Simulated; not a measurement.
# Computing U for Tb in TbCuGe

Wanted: U for Tb in TbCuGe without fitting to experiment.

Main program and level: unnamed code; functionals named at each step; plane waves, U on orthogonalised atomic orbitals unless named otherwise, collinear spin, no spin–orbit coupling.

In doubt: a part-filled 4f shell, where there is one, can sit in one of many states, so energies may not be the lowest and differences between runs may mislead.

## (1) Set-up

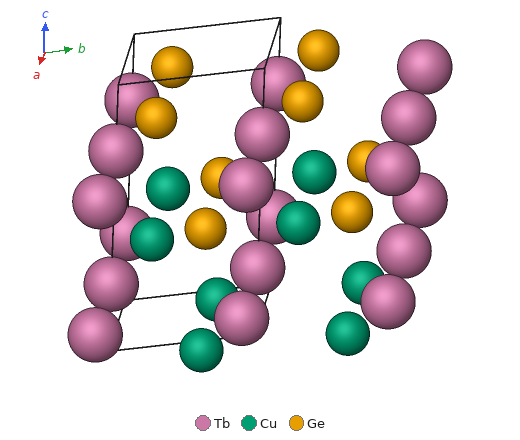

The cell as given, slightly off an axis (terbium pink, copper teal, germanium orange). 2×2×1 cells are drawn. Some periodic images of atoms are drawn too.

Structure file:

```cif
data_structure
_symmetry_space_group_name_H-M 'P6_3mc'
_symmetry_Int_Tables_number 186
_cell_length_a 4.2197
_cell_length_b 4.2197
_cell_length_c 7.3886
_cell_angle_alpha 90.000
_cell_angle_beta 90.000
_cell_angle_gamma 120.000
_cell_volume 113.93
loop_
_atom_site_label
_atom_site_type_symbol
_atom_site_symmetry_multiplicity
_atom_site_Wyckoff_symbol
_atom_site_fract_x
_atom_site_fract_y
_atom_site_fract_z
_atom_site_occupancy
Tb1 Tb 2 a 0.00000 0.00000 0.75218 1
Cu1 Cu 2 b 0.66667 0.33333 0.52599 1
Ge1 Ge 2 b 0.33333 0.66667 0.48233 1
```

The cell comes from a database of computed structures, and need not be the one that the compound takes in experiment.

Open 4f shells have many stationary orbital fillings and no spin–orbit coupling acts here, so energy differences of a few meV can stem from the filling and not from the order.

## (2) The reference order

The response depends on the magnetic state, so a state is chosen first, with a typed U.

2 starts were run under PBE with U = 6.12 eV on Tb f, ortho-atomic projectors; the lowest per atom is taken, and its run is shown. Energies are taken at zero occupation width.

File input.yaml:

```yaml
crystal:
  lattice:
    - [4.219695125, 0.0, 0.0]
    - [-2.109847563, 3.654363175, 0.0]
    - [0.0, 0.0, 14.7771323]
  atoms:
    - { symbol: Tb, position: [0.0, 0.0, 0.376089415], spin: 6.0 }
    - { symbol: Tb, position: [0.0, 0.0, 0.876089415], spin: -6.0 }
    - { symbol: Tb, position: [0.0, 0.0, 0.126089415], spin: 6.0 }
    - { symbol: Tb, position: [0.0, 0.0, 0.626089415], spin: -6.0 }
    - { symbol: Cu, position: [0.666666667, 0.333333333, 0.26299657] }
    - { symbol: Cu, position: [0.666666667, 0.333333333, 0.76299657] }
    - { symbol: Cu, position: [0.333333333, 0.666666667, 0.01299657] }
    - { symbol: Cu, position: [0.333333333, 0.666666667, 0.51299657] }
    - { symbol: Ge, position: [0.333333333, 0.666666667, 0.241163515] }
    - { symbol: Ge, position: [0.333333333, 0.666666667, 0.741163515] }
    - { symbol: Ge, position: [0.666666667, 0.333333333, 0.491163515] }
    - { symbol: Ge, position: [0.666666667, 0.333333333, 0.991163515] }
magnetization:
  spin_polarized: true
kpoints:
  mp_grid: { grid: [8, 8, 2] }
hamiltonian:
  xc: pbe
  hubbard:
    sites: [{ species: Tb, l: f, u_eff: 6.12 }]
    projectors: ortho-atomic
scf:
  occupations: { method: fermi_dirac, width: 0.1 }
output:
  eigenvalues: true
  write_density: true
  write_potential: true
  elf: true
  volumetric_format: npy
```

The run is started by

```
> dft run input.yaml --threads 4 --pin off --max-ram 14336MiB --backend cpu --events-out ev --progress --plain --runs-dir out
```

Numbers of over 12 decimals in the logs are rounded to 6 here.

The log of the run:

```text
Engine: dft, aarch64-unknown-linux-gnu
Pseudopotentials: kind: paw
Pseudopotential: Tb, paw, valence charge 19, recommended cutoff 420 eV (normal), Tb.paw
Pseudopotential: Cu, paw, valence charge 19, recommended cutoff 420 eV (normal), Cu.paw
Pseudopotential: Ge, paw, valence charge 14, recommended cutoff 420 eV (normal), Ge.paw
Functional definition: PBE
  parameter kappa = 0.804
  parameter beta = 0.066725
  exchange = pbe_x(kappa = kappa, mu = beta*pi^2/3)
  correlation = pbe_c(beta = beta)
Crystal: 12 atoms, lattice volume = 227.868 Å³
Basis set: ecut = 420 eV, 4447 PW (Γ)
Bands: 140, of which v1, the nominal top of the filled ones, is band 104 counted from 1 (103 counted from 0)
Symmetry: 6 space group operations
Space group: P3m1 (ITA 156), of the structure as read, at distance tolerance 6.1e-5 Å
Magnetic group: BNS 156.52 (UNI 1282), of the structure as read, at distance tolerance 6.1e-5 Å
k-points: 20 of 128 (time reversal used)
Non-local potential: Tb, projectors of the file, l = 0: 3, l = 1: 2, l = 2: 2, l = 3: 3
Non-local potential: Cu, projectors of the file, l = 0: 3, l = 1: 2, l = 2: 3, l = 3: 1
Non-local potential: Ge, projectors of the file, l = 0: 2, l = 1: 2, l = 2: 3, l = 3: 1
PAW form: soft (Blöchl's): semilocal exchange-correlation on the pseudo side does not see the compensation charge
PAW one-centre angular grid: Tb, 590 points (default); XC on 64 Gauss nodes
PAW one-centre angular grid: Cu, 590 points (default); XC on 64 Gauss nodes
PAW one-centre angular grid: Ge, 590 points (default); XC on 64 Gauss nodes
[...]
Per-site moments (μB) at R_I (Å): [(6.073314, 1.218667), (-6.073314, 1.218667), (6.073402, 1.218667), (-6.073402, 1.218667), (-0.010298, 1.013724), (0.010298, 1.013724), (0.00831322, 1.013724), (-0.0083131, 1.013724), (-0.021849, 1.013724), (0.021849, 1.013724), (-0.00871154, 1.013724), (0.0087116, 1.013724)]
Free energy (F): -83462.022531 eV
Harris-Foulkes:  -83462.022531 eV  (|F-HF|=1.05e-8)
Internal energy: -83461.928488 eV  (E = F + TS)
E sigma→0 (E₀):  -83461.975509 eV
Entropy (-TS):   -0.094043 eV (-7.837 meV/atom)
Fermi energy:    14.230208 eV
--- Per-component energies (eV) ---
  E_band       = -2006.478438
  E_kinetic    = 3081.539520
  E_local      = -37776.983100  (includes V_loc(G=0)·N_el)
  E_nonlocal   = 5833.584007
  E_hartree    = 16329.314627
  E_xc         = -1433.729856
  E_vxc        = -1561.897378  (∫ρ·V_xc dr)
  E_hubbard    = 0.489313  (on-site DFT+U / exact-exchange correction)
  E_vhub       = -97.198595  (the Hubbard potential's part of the band-sum identity)
  E_paw        = -41563.423551  (= ΣΔE_a)
  E_vpaw       = -4144.192519  (= ΣTr[D̂ρ^β])
  E_aug_tail   = 0.002492  (compensation charges beyond the density's cutoff)
  E_ewald      = -27932.721940
  E_smearing   = -0.094043  (= −TS)
  E_closure    = 0.000000  (closes the sum)
  Σ components = -83462.022531   (vs F -83462.022531, Δ=0.00e0)
--- Band table (eV; the first three rows and the last of 40) ---
  k-point 0 ↑: bands = [... 100 lower, 14.0414, 14.3384, 15.1633, 15.1633, 15.3105, 15.4556, 15.4556, 15.8345, ... 32 higher]
  k-point 1 ↑: bands = [... 100 lower, 14.6611, 14.6611, 14.8884, 14.8884, 15.1753, 15.2399, 15.2399, 15.3518, ... 32 higher]
  k-point 2 ↑: bands = [... 100 lower, 13.8101, 13.8260, 14.1580, 14.2861, 14.7620, 15.5452, 15.5597, 15.9131, ... 32 higher]
  k-point 19 ↓: bands = [... 100 lower, 13.0508, 13.0897, 13.1322, 13.1757, 14.8909, 15.0350, 15.2165, 15.2393, ... 32 higher]
Occupation matrices written to <dir>
[key lines of the parts left out:]
SCF converged after 22 iterations (11 of them in the search for the orbital order of the open f shells)
Magnetization: 0.0000 μB (104.0000 up, 104.0000 down)
```

Run time: 3.3 min. Hardware: 4 threads of Arm Neoverse V2, shared host; peak memory 1.7 GiB; 13 min of CPU time.

| start | atoms | final state | energy (meV an atom) |
| --- | --- | --- | --- |
| parallel ++ | 6 | ferromagnetic | 1.2 |
| compensated q=(0,0,1/2) +−+− | 12 | antiferromagnetic | 0.0 |

Spin moment in the sphere by atom:

| atom | spin moment in the sphere (μB) |
| --- | --- |
| Tb1 | 6.07 |
| Tb2 | -6.07 |
| Tb3 | 6.07 |
| Tb4 | -6.07 |
| Cu5 | -0.01 |
| Cu6 | 0.01 |
| Cu7 | 0.01 |
| Cu8 | -0.01 |
| Ge9 | -0.02 |
| Ge10 | 0.02 |
| Ge11 | -0.01 |
| Ge12 | 0.01 |

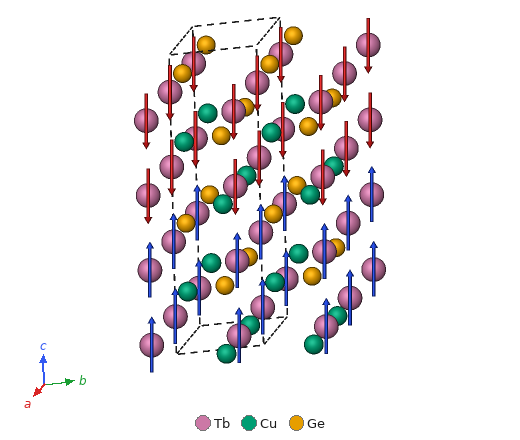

Spin moment in the sphere as arrows, the longest 6.07 μB. Up and down stand for the sign. Arrows give size and sign along the axis of quantisation, drawn up and down the page. The two directions have two colours. 2×2×1 cells are drawn. Some periodic images of atoms are drawn too.

Spin density of the compensated q=(0,0,1/2) +−+− start:

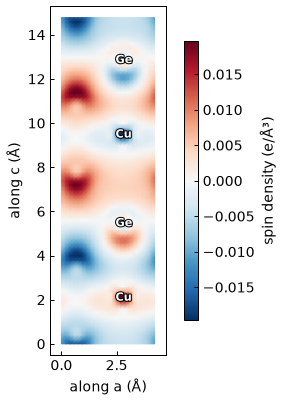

Spin density in the ac plane at fractional y = 0.333, with atoms of Cu and Ge within 0.2 Å of it. The map starts off the cell's origin, so that atoms lie inside it.

## (3) PBE

A run without U, to see what the plain functional makes of this start.

File input.yaml:

```yaml
crystal:
  lattice:
    - [4.219695125, 0.0, 0.0]
    - [-2.109847563, 3.654363175, 0.0]
    - [0.0, 0.0, 14.7771323]
  atoms:
    - { symbol: Tb, position: [0.0, 0.0, 0.376089415], spin: 6.7 }
    - { symbol: Tb, position: [0.0, 0.0, 0.876089415], spin: -6.7 }
    - { symbol: Tb, position: [0.0, 0.0, 0.126089415], spin: 6.7 }
    - { symbol: Tb, position: [0.0, 0.0, 0.626089415], spin: -6.7 }
    - { symbol: Cu, position: [0.666666667, 0.333333333, 0.26299657] }
    - { symbol: Cu, position: [0.666666667, 0.333333333, 0.76299657] }
    - { symbol: Cu, position: [0.333333333, 0.666666667, 0.01299657] }
    - { symbol: Cu, position: [0.333333333, 0.666666667, 0.51299657] }
    - { symbol: Ge, position: [0.333333333, 0.666666667, 0.241163515] }
    - { symbol: Ge, position: [0.333333333, 0.666666667, 0.741163515] }
    - { symbol: Ge, position: [0.666666667, 0.333333333, 0.491163515] }
    - { symbol: Ge, position: [0.666666667, 0.333333333, 0.991163515] }
magnetization:
  spin_polarized: true
kpoints:
  mp_grid: { grid: [9, 9, 3] }
hamiltonian:
  xc: pbe
scf:
  occupations: { method: fermi_dirac, width: 0.1 }
output:
  eigenvalues: true
```

The log of the run:

```text
Warning: where an SCF of this run starts from atoms to list the orders of its open shells, Tb (sites 0, 2, from 0) starts with 5.55 μB on its 4f shell and 0.55 μB on its 5d shell, in the place of the 6.70 μB that the deck gives it: its open shells can hold no more by Hund's first rule. To start from spheres of the given moment, type scf.initial_density.shell_occupations: []
[...]
Crystal: 12 atoms, lattice volume = 227.868 Å³
Basis set: ecut = 420 eV, 4447 PW (Γ)
Bands: 141, of which v1, the nominal top of the filled ones, is band 104 counted from 1 (103 counted from 0)
Symmetry: 6 space group operations
[...]
k-points: 31 of 243 (time reversal used)
[...]
Starting moments: Σ|m| = 26.8 μB on 4 of 12 sites
[...]
SCF iter   1: F=—  HF=-83472.539872 eV  |F-HF|=—  |Δ(HF+E_count)|=         —  Δρ=1.31e-1 (↑1.31e-1 ↓1.31e-1)  dr2=1.17e2  dr2_m=3.81e-1  M=0.000 μB ∫|m|=23.636 μB  β_m=0.30  ethr=3.10e-3  ⟨swp⟩=6.0  Hψ=14775  notcnv=0  defer=33
[...]
SCF iter  40: F=-83463.643812 eV  HF=-83463.643812 eV  |F-HF|=4.08e-8  |Δ(HF+E_count)|=   1.40e-9  Δρ=2.46e-6 (↑2.46e-6 ↓2.46e-6)  dr2=3.49e-8  dr2_m=4.06e-9  M=0.000 μB ∫|m|=23.917 μB  ethr=9.99e-12  ⟨swp⟩=7.2  Hψ=17436  notcnv=0
SCF 1 converged in 40 iterations: F = -83463.643812 eV  dr2 = 3.49e-8
[...]
SCF converged after 40 iterations
Magnetization: 0.0000 μB (104.0000 up, 104.0000 down)
Absolute magnetization: 23.9192 μB (∫|ρ↑−ρ↓|, with the PAW one-centre terms)
[...]
Per-site moments (μB) at R_I (Å): [(5.859587, 1.218667), (-5.859587, 1.218667), (5.857770, 1.218667), (-5.857770, 1.218667), (0.00900636, 1.013724), (-0.00900636, 1.013724), (0.00779055, 1.013724), (-0.00779055, 1.013724), (-0.011517, 1.013724), (0.011517, 1.013724), (-0.00460087, 1.013724), (0.00460087, 1.013724)]
Free energy (F): -83463.643812 eV
[...]
Internal energy: -83462.939619 eV  (E = F + TS)
E sigma→0 (E₀):  -83463.291716 eV
Entropy (-TS):   -0.704192 eV (-58.683 meV/atom)
Fermi energy:    14.071498 eV
[...]
--- Band table (eV; the first three rows and the last of 62) ---
  k-point 0 ↑: bands = [... 100 lower, 13.9007, 13.9401, 14.0629, 14.3718, 14.3718, 14.4463, 14.5193, 14.5193, ... 33 higher]
  k-point 1 ↑: bands = [... 100 lower, 13.9508, 13.9508, 14.0899, 14.2699, 14.3062, 14.3062, 14.6630, 14.6630, ... 33 higher]
  k-point 2 ↑: bands = [... 100 lower, 13.8984, 13.9578, 13.9797, 14.0759, 14.0982, 14.3935, 14.4384, 14.4621, ... 33 higher]
  k-point 30 ↓: bands = [... 100 lower, 13.2031, 13.2081, 14.0076, 14.0583, 14.1847, 14.2053, 14.2852, 14.2854, ... 33 higher]
```

Elapsed: 2.7 min, on 4 threads; peak memory 2.3 GiB.

Read from the output:

* magnetization: 0 μB
* final state: antiferromagnetic
* largest moment: 5.86 μB

## (4) PBE, one cell

The cheapest recipe shifts the site in the one cell.

input.yaml: that of step 3 with these lines changed.

```diff
@@ -21,5 +21,8 @@
 kpoints:
-  mp_grid: { grid: [9, 9, 3] }
+  mp_grid: { grid: [8, 8, 2] }
 hamiltonian:
   xc: pbe
+  hubbard:
+    sites: [{ species: Tb, l: f, u_eff: linear-response }]
+    projectors: ortho-atomic
 scf:
```

The log of the run:

```text
[...]
davidson cushion auto → off  (block headroom 37 ≥ Hubbard manifold empty extent 12; pin scf.eigensolver.cushion to override)
LR-U cycle 1: input U_eff = [0.000, 0.000, 0.000, 0.000] eV
Crystal: 12 atoms, lattice volume = 227.868 Å³
Basis set: ecut = 420 eV, 4447 PW (Γ)
Bands: 141, of which v1, the nominal top of the filled ones, is band 104 counted from 1 (103 counted from 0)
Symmetry: 6 space group operations
[...]
k-points: 20 of 128 (time reversal used)
[...]
Starting moments: Σ|m| = 26.8 μB on 4 of 12 sites
[...]
iter 1 solved again at ethr=5.12e-2 eV; its pass at ethr=1.00e-1 eV (dr2=1.06e2 eV) is discarded
[...]
SCF iter  10: F=—  HF=-83463.461354 eV  |F-HF|=—  |Δ(HF+E_count)|=   7.21e-2  Δρ=2.36e-2 (↑2.36e-2 ↓2.36e-2)  dr2=4.07e0  dr2_m=3.56e-1  M=0.000 μB ∫|m|=23.508 μB  β_m=0.30  ethr=7.14e-4  ⟨swp⟩=5.3  Hψ=5830  notcnv=0  defer=18
[...]
spin-set hold released at iteration 10 (site moments contracting): the magnetisation degrees of freedom join the quasi-Newton model from the next iteration; the mixer history was flushed
SCF iter  11: F=—  HF=-83466.715585 eV  |F-HF|=—  |Δ(HF+E_count)|=    3.25e0  Δρ=1.33e-1 (↑1.33e-1 ↓1.33e-1)  dr2=9.92e1  dr2_m=1.86e1  M=0.000 μB ∫|m|=23.106 μB  β_m=0.08  ethr=7.14e-4  ⟨swp⟩=4.8  Hψ=7249  notcnv=0  defer=9  recentre
[...]
SCF iter  62: F=-83463.640040 eV  HF=-83463.640040 eV  |F-HF|=1.46e-11  |Δ(HF+E_count)|=    0.00e0  Δρ=2.44e-8 (↑2.44e-8 ↓2.44e-8)  dr2=2.89e-12  dr2_m=5.99e-13  M=0.000 μB ∫|m|=23.926 μB  ethr=5.73e-12 (applied; sched 1.00e-12)  ⟨swp⟩=2.0  Hψ=5166  notcnv=0
SCF 1 converged in 62 iterations: F = -83463.640040 eV  dr2 = 2.89e-12
[...]
Starting moments: Σ|m| = 26.8 μB on 4 of 12 sites; this step starts from the density that it was given
[...]
the translation (0, 0, 0.5) carries every atom to within crystal.symmetry.tolerance of an atom of its element with the starting moment reversed, but both spin channels are solved: the Hamiltonian holds a term that the translation does not carry onto itself
[...]
SCF 2 converged in 43 iterations: F = -83463.536999 eV  dr2 = 9.72e-12
[...]
SCF 3 converged in 50 iterations: F = -83463.743108 eV  dr2 = 8.56e-12
[...]
SCF 4 converged in 51 iterations: F = -83463.536989 eV  dr2 = 7.34e-12
[...]
SCF 5 converged in 48 iterations: F = -83463.743118 eV  dr2 = 6.60e-12
LR-U cycle 1: largest |computed − input| of the U and V asked for = 5.3846 eV
LR-U result after 1 cycle(s), on one cell, whose images are shifted too, at d_alpha = 0.0125 eV:
  orbit [0]: n₀ = 8.2443, χ₀ = -3.7664 eV⁻¹, χ = -0.1753 eV⁻¹, U = 5.371 eV, projected Ū = 5.371 eV over the magnetic orbit of site 0 (written back: yes)
[...]
Projection onto the magnetic group — largest deviation of an averaged readout from the mean over its partners: max |U − Ū| = 2.7e-15 eV
Signs of the perturbation — the screened responses to the two lie 0.03 % off their mean on orbit [0]
[...]
SCF 6 converged in 37 iterations: F = -83462.086518 eV  dr2 = 2.64e-8
Symmetry: 3 space group operations
k-points: 24 of 128 (time reversal used)
[...]
SCF converged after 37 iterations
Magnetization: 0.0000 μB (104.0000 up, 104.0000 down)
Absolute magnetization: 24.9770 μB (∫|ρ↑−ρ↓|, with the PAW one-centre terms)
[...]
Per-site moments (μB) at R_I (Å): [(6.069043, 1.218667), (-6.069043, 1.218667), (6.069062, 1.218667), (-6.069062, 1.218667), (-0.00884637, 1.013724), (0.00884637, 1.013724), (0.00843258, 1.013724), (-0.00843258, 1.013724), (-0.021476, 1.013724), (0.021476, 1.013724), (-0.0086798, 1.013724), (0.0086798, 1.013724)]
Free energy (F): -83462.086518 eV
[...]
Internal energy: -83461.993206 eV  (E = F + TS)
E sigma→0 (E₀):  -83462.039862 eV
Entropy (-TS):   -0.093312 eV (-7.776 meV/atom)
Fermi energy:    14.228587 eV
[...]
--- Band table (eV; the first three rows and the last of 40) ---
  k-point 0 ↑: bands = [... 100 lower, 14.0350, 14.3402, 15.1649, 15.1649, 15.3104, 15.3709, 15.3709, 15.7634, ... 33 higher]
  k-point 1 ↑: bands = [... 100 lower, 14.6329, 14.6329, 14.8796, 14.8796, 15.1796, 15.2395, 15.2395, 15.3534, ... 33 higher]
  k-point 2 ↑: bands = [... 100 lower, 13.8015, 13.8210, 14.1494, 14.2875, 14.7649, 15.5334, 15.5405, 15.7980, ... 33 higher]
  k-point 19 ↓: bands = [... 100 lower, 13.0504, 13.0892, 13.1298, 13.1737, 14.8895, 15.0320, 15.2055, 15.2304, ... 33 higher]
Occupation matrices written to <dir>
```

Elapsed: 23 min, on 4 threads; peak memory 4.5 GiB.

Site by site:

| site | electrons | χ₀ (1/eV) | χ (1/eV) | U (eV) |
| --- | --- | --- | --- | --- |
| Tb1 | 8.244 | -3.766 | -0.1753 | 5.37 |
| Tb2 | 8.244 | -3.766 | -0.1753 | 5.37 |
| Tb3 | 8.245 | -3.833 | -0.1750 | 5.38 |
| Tb4 | 8.245 | -3.833 | -0.1750 | 5.38 |

For Tb1 the on-site elements alone give 1/χ₀ − 1/χ = 5.44 eV, the inverses of the full matrices 5.16 eV, and the program reports 5.37 eV, after an interpolation towards a dense mesh that it makes on unshifted meshes and on single cells of several shells. The state, moments and gap printed next belong to the closing SCF at this U.

This step gave:

* magnetization: 0 μB
* final state: antiferromagnetic
* largest moment: 6.069 μB

U on Tb is 5.38 eV. All images of the site are shifted together here, so the value is not converged.

The run warns that the state on which the response was measured is in doubt.

(Part 1 of 2 ends here.)

[Logs and program files are shortened in this print: banners, set-up blocks, solver, clock and traceback lines can be left out without a mark of their own.]

[Logs are printed without paths, hosts, clocks, repeated set-up lines and the standing remarks that a program may print on its own settings, such as how far it seeks lower states.]

[Hosts, paths, dates, database ids (printed as entryN), source tags and the programs' standing remarks are cut or masked in the printed files.]

[Where a cell is said to come from a database of computed structures, the database is the Materials Project.]
